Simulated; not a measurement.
Consider Mg4Mo3P3 (interface cell).

```
CELL_PARAMETERS angstrom
3.20623 0.00000 0.00000
-1.60312 2.77668 0.00000
0.00000 0.00000 33.59056
ATOMIC_POSITIONS crystal
P 0.33333 0.66667 0.22536
Mo 0.00000 0.00000 0.27261
P 0.33333 0.66667 0.32133
Mo 0.00000 0.00000 0.36796
P 0.33333 0.66667 0.41765
Mo 0.00000 0.00000 0.46006
Mg 0.00000 0.00000 0.54349
Mg 0.33333 0.66667 0.62120
Mg 0.00000 0.00000 0.69741
Mg 0.33333 0.66667 0.77419
```

Computed without spin polarisation.

Method: DFT PBEsol, scalar-relativistic, plane waves, PAW.

What can the converged valence pseudo-density and electron localisation function tell about the bonding?

Mo–P (2.34 Å): ρ is about 0.66 e/Å³ halfway; the ELF peaks at about 0.80 in the valence shell of P, 0.8 Å from its nucleus, and is about 0.45 at the midpoint.
Mg–Mo (2.80 Å): the density is about 0.2 e/Å³ at the midpoint, with its minimum of 0.16 e/Å³ about 1.1 Å from Mg; the ELF is about 0.30 at the midpoint (no shared electron pair shows on this line).
Mo–P (2.42 Å): the density is about 0.57 e/Å³ at the midpoint; the ELF peaks at about 0.80 in the valence shell of P, 0.8 Å from its nucleus, and is about 0.45 at the midpoint.
Mo–P (2.47 Å): ρ is about 0.5 e/Å³ halfway; the ELF peaks at about 0.80 in the valence shell of P, 0.8 Å from its nucleus, and is about 0.40 at the midpoint.

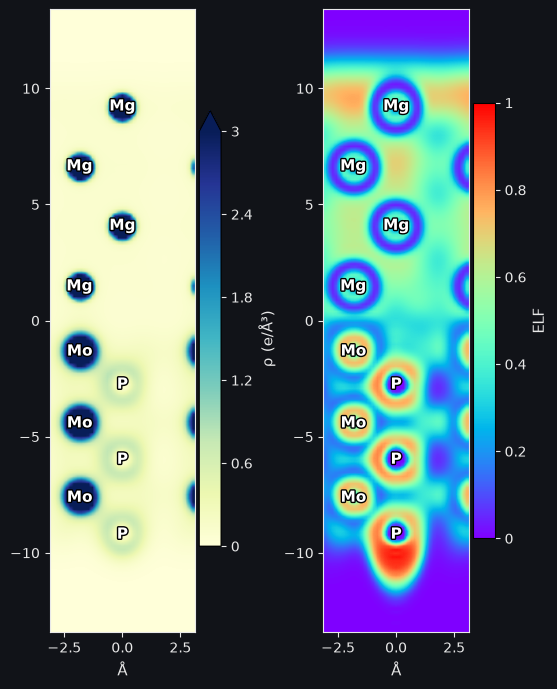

Computed valence pseudo-density and electron localisation function on the (110) plane of the calculation cell, a cut from vacuum to vacuum, in this order. 

Core electrons are frozen (PAW), and the valence fields are smoothed inside the atomic spheres.

Timing: the PBEsol relaxation behind this (10 atoms in its input) needed 12 s on 4 threads of AMD EPYC 9R45 (Zen 5), with a peak memory of 0.93 GiB. Command: `dft run input.yaml --threads 4 --pin off --max-ram 10240MiB --backend cpu --events-out ev --progress --plain --runs-dir out`. The host was shared, and the program was a development build.
